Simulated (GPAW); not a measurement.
**A GW run on CsGeCl3 (R3m) in GPAW, with inputs changed**

A base run on CsGeCl3 (R3m), then changed inputs.

Calculated with GPAW 26.7.0; LDA and many-body steps on it, plane waves.

**1. Starting point**

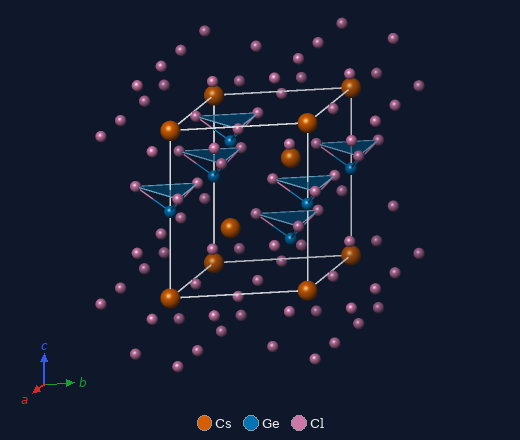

The starting structure, seen slightly off an axis (caesium orange, germanium blue, chlorine pink). This picture shows the conventional cell, with its axes. Some periodic images of atoms are drawn too.

Structure file:

```cif
data_structure
_symmetry_space_group_name_H-M 'R3m:H'
_symmetry_Int_Tables_number 160
_cell_length_a 7.6936
_cell_length_b 7.6936
_cell_length_c 9.5349
_cell_angle_alpha 90.000
_cell_angle_beta 90.000
_cell_angle_gamma 120.000
_cell_volume 488.78
loop_
_atom_site_label
_atom_site_type_symbol
_atom_site_symmetry_multiplicity
_atom_site_Wyckoff_symbol
_atom_site_fract_x
_atom_site_fract_y
_atom_site_fract_z
_atom_site_occupancy
Cs1 Cs 3 a 0.33333 0.66667 0.66507 1
Ge1 Ge 3 a 0.33333 0.66667 0.18220 1
Cl1 Cl 9 b 0.18269 0.36538 0.31402 1
```

The cell and positions are those that the Materials Project relaxed with its own functionals (PBE, PBE+U or r2SCAN), kept fixed. Spin-orbit coupling is left out unless a step names it.

**2. Base**

This step: GPAW 26.7.0; G0W0 on LDA, plane waves, PAW.

Now the one-shot GW correction: screening in the RPA, then the self-energy of the levels asked for.

run.py reads:

```python
import json
import numpy as np
from gpaw.mpi import world
from gpaw.response.g0w0 import G0W0

gw = G0W0('full.gpw',
    filename='gw',
    kpts=[0, 3],
    bands=(15, 19),
    ecut=39,
    nbands=90,
    integrate_gamma='WS',
    ppa=True)
gw.calculate()
res = {mode: {k: v for k, v in r.items() if k != 'sigma_eskwn'}
       for mode, r in gw.all_results.items()}

if world.rank == 0:
    with open('result.json', 'w') as f:
        json.dump(res, f, default=lambda x: x.tolist())
```

On the command line:

```sh
$ mpirun -n 4 gpaw python run.py
```

Numbers of over 12 decimals in the logs are rounded to 6 here.

Output:

```text
Using integrator: PointIntegrator
FrequencyGridDescriptor(from 0.000+0.000j to 0.000+27.211j eV, 2 points)
Nonperiodic BCs:  [False False False]
Using integrator: PointIntegrator
FrequencyGridDescriptor(from 0.000+0.000j to 0.000+27.211j eV, 2 points)
Nonperiodic BCs:  [False False False]
  ___  _ _ _
 |   || | | |
 | | || | | |
 |__ ||_____|
 |___|

BZ k-points: Symmetries present (total): 6

  [... matrices ...]
8 k-points: 2 x 2 x 2 Monkhorst-Pack grid + [1/4,1/4,1/4]
4 k-points in the irreducible part of the Brillouin zone
       k-points in crystal coordinates                weights
   0:     0.00000000    0.00000000    0.00000000          1/8
   1:     0.50000000    0.00000000    0.00000000          3/8
   2:     0.50000000    0.50000000    0.00000000          3/8
   3:     0.50000000    0.50000000    0.50000000          1/8

Distributing spins, k-points and bands (1 x 2 x 4) over 4 processes
Number of blocks: 1

Quasi particle states:
k-points (IBZ indices): [0, 3]
Band range: (15, 19)
  [... matrices ...]
Computational parameters:
Plane wave cut-off: 39 eV
Number of bands: 90
Coulomb cutoff: None
Broadening: 0.1 eV

fxc modes: GW
Kernel: RPA
Using Godby-Needs plasmon-pole approximation:
  Fitting energy: i*E0, E0 = 1.000 Hartree
Summing all q:

Calculating screened Coulomb potential
No Coulomb truncation
FrequencyGridDescriptor(from 0.000+0.000j to 0.000+27.211j eV, 2 points)
Removing empty qpoint cache files...

Calculating chi0 body with:
    Ground state adapter containing:
    Number of spins: 1
    Number of kpoints: 8
    Number of irreducible kpoints: 4
    Number of completely occupied states: 17
    Number of partially occupied states: 17
    Occupied states memory: 5.105759 M / cpu

    Linear response parametrization:
    q_c: [0.0, 0.0, 0.0]
    Number of frequency points: 2
    Planewave cutoff: 39.0
    Number of bands: 90
    Number of planewaves: 81
    Broadening (eta): 1e-06
    comm.size: 4
    kncomm.size: 4
    blockcomm.size: 1

    Memory estimate of potentially large arrays:
        chi0_wGG: 0.200226 M / cpu
Integrating chi0 body.

Symmetries of q_c:
    Direct symmetries (Uq -> q): 6
    Indirect symmetries (TUq -> q): 6
In total 12 allowed symmetries.

  [... matrices ...]
4 groups of equivalent kpoints. 50.0% reduction.

Integral kind: response function
Integrating chi0 head and wings.

Symmetries of q_c:
    Direct symmetries (Uq -> q): 6
    Indirect symmetries (TUq -> q): 6
In total 12 allowed symmetries.

  [... matrices ...]
4 groups of equivalent kpoints. 50.0% reduction.

Integral kind: response function wings

Calculating chi0 body with:
    Ground state adapter containing:
    Number of spins: 1
    Number of kpoints: 8
    Number of irreducible kpoints: 4
    Number of completely occupied states: 17
    Number of partially occupied states: 17
    Occupied states memory: 5.105759 M / cpu

    Linear response parametrization:
[... the further q-points ...]

Results:
f:      Occupation numbers
eps:     KS-eigenvalues [eV]
vxc:     KS vxc [eV]
exx:     Exact exchange [eV]
sigma:   Self-energies [eV]
dsigma:  Self-energy derivatives
Z:       Renormalization factors
qp:      QP-energies [eV]

k-point 0 (0): (0.000, 0.000, 0.000)                GW
band       f     eps     vxc     exx   sigma  dsigma       Z      qp
                                                                   GW
  15   1.000   0.082 -16.620 -20.747   3.307  -0.270   0.788  -0.563
  16   1.000   0.276 -16.384 -20.099   3.015  -0.268   0.789  -0.276
  17   0.000   5.796  -8.582  -4.197  -3.220  -0.183   0.845   6.780
  18   0.000   6.668  -7.933  -3.595  -3.087  -0.180   0.848   7.729

k-point 1 (3): (0.500, 0.500, 0.500)                GW
band       f     eps     vxc     exx   sigma  dsigma       Z      qp
                                                                   GW
  15   1.000   0.420 -16.842 -21.033   3.359  -0.271   0.787  -0.235
  16   1.000   2.598 -16.909 -18.910   1.990  -0.245   0.803   2.590
  17   0.000   4.546 -13.256  -8.513  -2.886  -0.220   0.820   6.069
  18   0.000   4.547 -12.302  -7.641  -2.927  -0.221   0.819   5.966
```

Elapsed: 7.8 s, on 4 MPI ranks of Arm Neoverse V2, shared host; peak memory 1.3 GiB; 31 s of CPU time.

Numbers from this step:

```
G0W0 gap on the points computed              : 3.377 eV
least direct G0W0 gap on the computed points : 3.377 eV
Z at the valence top                         : 0.8033
Z at the conduction bottom                   : 0.8189
starting gap on the mesh                     : 1.948 eV
k of the valence top                         : 0.5, 0.5, 0.5
k of the conduction bottom                   : 0.5, 0.5, 0.5
```

The gap on the mesh goes from 1.95 eV to 3.38 eV, a correction of +1.43 eV.

**3. Fewer bands**

run.py, as its differences from that of step 2:

```diff
@@ -9,4 +9,4 @@
     bands=(15, 19),
-    ecut=39,
-    nbands=90,
+    ecut=52,
+    nbands=37,
     integrate_gamma='WS',
```

On the command line:

```sh
$ mpirun -n 4 gpaw python run.py
```

Output:

```text
Using integrator: PointIntegrator
FrequencyGridDescriptor(from 0.000+0.000j to 0.000+27.211j eV, 2 points)
Nonperiodic BCs:  [False False False]
Using integrator: PointIntegrator
FrequencyGridDescriptor(from 0.000+0.000j to 0.000+27.211j eV, 2 points)
Nonperiodic BCs:  [False False False]
  ___  _ _ _
 |   || | | |
 | | || | | |
 |__ ||_____|
 |___|

BZ k-points: Symmetries present (total): 6

  [... matrices ...]
8 k-points: 2 x 2 x 2 Monkhorst-Pack grid + [1/4,1/4,1/4]
4 k-points in the irreducible part of the Brillouin zone
       k-points in crystal coordinates                weights
   0:     0.00000000    0.00000000    0.00000000          1/8
   1:     0.50000000    0.00000000    0.00000000          3/8
   2:     0.50000000    0.50000000    0.00000000          3/8
   3:     0.50000000    0.50000000    0.50000000          1/8

Distributing spins, k-points and bands (1 x 2 x 4) over 4 processes
Number of blocks: 1

Quasi particle states:
k-points (IBZ indices): [0, 3]
Band range: (15, 19)
  [... matrices ...]
Computational parameters:
Plane wave cut-off: 52 eV
Number of bands: 37
Coulomb cutoff: None
Broadening: 0.1 eV

fxc modes: GW
Kernel: RPA
Using Godby-Needs plasmon-pole approximation:
  Fitting energy: i*E0, E0 = 1.000 Hartree
Summing all q:

Calculating screened Coulomb potential
No Coulomb truncation
FrequencyGridDescriptor(from 0.000+0.000j to 0.000+27.211j eV, 2 points)
Removing empty qpoint cache files...

Calculating chi0 body with:
    Ground state adapter containing:
    Number of spins: 1
    Number of kpoints: 8
    Number of irreducible kpoints: 4
    Number of completely occupied states: 17
    Number of partially occupied states: 17
    Occupied states memory: 5.105759 M / cpu

    Linear response parametrization:
    q_c: [0.0, 0.0, 0.0]
    Number of frequency points: 2
    Planewave cutoff: 52.0
    Number of bands: 37
    Number of planewaves: 147
    Broadening (eta): 1e-06
    comm.size: 4
    kncomm.size: 4
    blockcomm.size: 1

    Memory estimate of potentially large arrays:
        chi0_wGG: 0.659454 M / cpu
Integrating chi0 body.

Symmetries of q_c:
    Direct symmetries (Uq -> q): 6
    Indirect symmetries (TUq -> q): 6
In total 12 allowed symmetries.

  [... matrices ...]
4 groups of equivalent kpoints. 50.0% reduction.

Integral kind: response function
Integrating chi0 head and wings.

Symmetries of q_c:
    Direct symmetries (Uq -> q): 6
    Indirect symmetries (TUq -> q): 6
In total 12 allowed symmetries.

  [... matrices ...]
4 groups of equivalent kpoints. 50.0% reduction.

Integral kind: response function wings

Calculating chi0 body with:
    Ground state adapter containing:
    Number of spins: 1
    Number of kpoints: 8
    Number of irreducible kpoints: 4
    Number of completely occupied states: 17
    Number of partially occupied states: 17
    Occupied states memory: 5.105759 M / cpu

    Linear response parametrization:
[... the further q-points ...]

Results:
f:      Occupation numbers
eps:     KS-eigenvalues [eV]
vxc:     KS vxc [eV]
exx:     Exact exchange [eV]
sigma:   Self-energies [eV]
dsigma:  Self-energy derivatives
Z:       Renormalization factors
qp:      QP-energies [eV]

k-point 0 (0): (0.000, 0.000, 0.000)                GW
band       f     eps     vxc     exx   sigma  dsigma       Z      qp
                                                                   GW
  15   1.000   0.082 -16.620 -20.747   3.759  -0.282   0.780  -0.205
  16   1.000   0.276 -16.384 -20.099   3.464  -0.278   0.783   0.079
  17   0.000   5.796  -8.582  -4.197  -2.499  -0.171   0.854   7.406
[...]
k-point 1 (3): (0.500, 0.500, 0.500)                GW
band       f     eps     vxc     exx   sigma  dsigma       Z      qp
                                                                   GW
[...]
17   0.000   4.546 -13.256  -8.513  -2.084  -0.210   0.826   6.743
  18   0.000   4.547 -12.302  -7.641  -2.099  -0.212   0.825   6.661
```

It took 5.6 s on 4 MPI ranks; peak memory 1.3 GiB.

Numbers from this step:

| Property | Result |
| --- | --- |
| G0W0 gap on the points computed | 3.712 eV |
| least direct G0W0 gap on the computed points | 3.712 eV |
| Z at the valence top | 0.8040 |
| Z at the conduction bottom | 0.8254 |
| starting gap on the mesh | 1.948 eV |
| k of the valence top | 0.5, 0.5, 0.5 |
| k of the conduction bottom | 0.5, 0.5, 0.5 |

**4. Unknown kernel**

This step: G0W0 with a vertex from the B3LYP kernel on LDA, plane waves, PAW.

run.py, as its differences from that of step 3:

```diff
@@ -10,5 +10,6 @@
     ecut=52,
-    nbands=37,
+    nbands=138,
     integrate_gamma='WS',
-    ppa=True)
+    ppa=True,
+    xc='B3LYP')
 gw.calculate()
```

On the command line:

```sh
$ mpirun -n 4 gpaw python run.py
```

Output:

```text
Using integrator: PointIntegrator
FrequencyGridDescriptor(from 0.000+0.000j to 0.000+27.211j eV, 2 points)
Nonperiodic BCs:  [False False False]
Using integrator: PointIntegrator
FrequencyGridDescriptor(from 0.000+0.000j to 0.000+27.211j eV, 2 points)
Nonperiodic BCs:  [False False False]

--- the script ended with ---
AttributeError: 'XCFlags' object has no attribute 'xc'
```

It took 12 s on 4 MPI ranks; peak memory 0.59 GiB.

The run stopped with an error after 12 s.

The program's words: AttributeError: 'XCFlags' object has no attribute 'xc'

The fault put into this input: unknown kernel.

**5. The runs together**

Times are wall times on 4 MPI ranks of Arm Neoverse V2, shared host, good to a factor of about two.

| run | mesh | bands | screening cutoff (eV) | DFT gap (eV) | gap on the mesh (eV) | direct (eV) | time |
| --- | --- | --- | --- | --- | --- | --- | --- |
| base | 2×2×2 | 90 | 39 | 1.948 | 3.377 | 3.377 | 7.8 s |
| fewer bands | 2×2×2 | 37 | 52 | 1.948 | 3.712 | 3.712 | 5.6 s |

**6. Outcome**

- base: 3.377 eV
- fewer bands: 3.712 eV
- known limits: not at the basis limit; no spin-orbit coupling; coarse k mesh

What this shows: Fewer bands: +0.335 eV against base (keys changed: ecut_chi and nbands; the shift is their joint effect). Bands and cutoff are finite, so the gap is not at the basis limit. The miss can reach some tenths of an eV and take either sign; the mesh is an error of its own. These stock PAW sets were not made for GW; the filled d or f shell of Ge lies in the frozen core, which bears on start and correction. In the G0W0 runs levels were corrected at 2 k points alone, so a gap called «on the mesh» is the least over those, and an edge elsewhere would be missed. The 2×2×2 mesh is coarse for this cell, which bears on the long-range parts of exchange and screening. The many-body steps are scalar-relativistic: spin-orbit coupling is not in them.

[Paths, hosts, dates, memory and timing lines, banners, echoed tables and standing remarks are left out of the program output.]

[Logs are printed without paths, hosts, clocks, repeated set-up lines and the standing remarks that a program may print on its own settings, such as how far it seeks lower states.]

[Runs of the session that timed out or met a known fault of the program may be left out.]

[Hosts, paths, dates, database ids (printed as entryN), source tags and the programs' standing remarks are cut or masked in the printed files.]
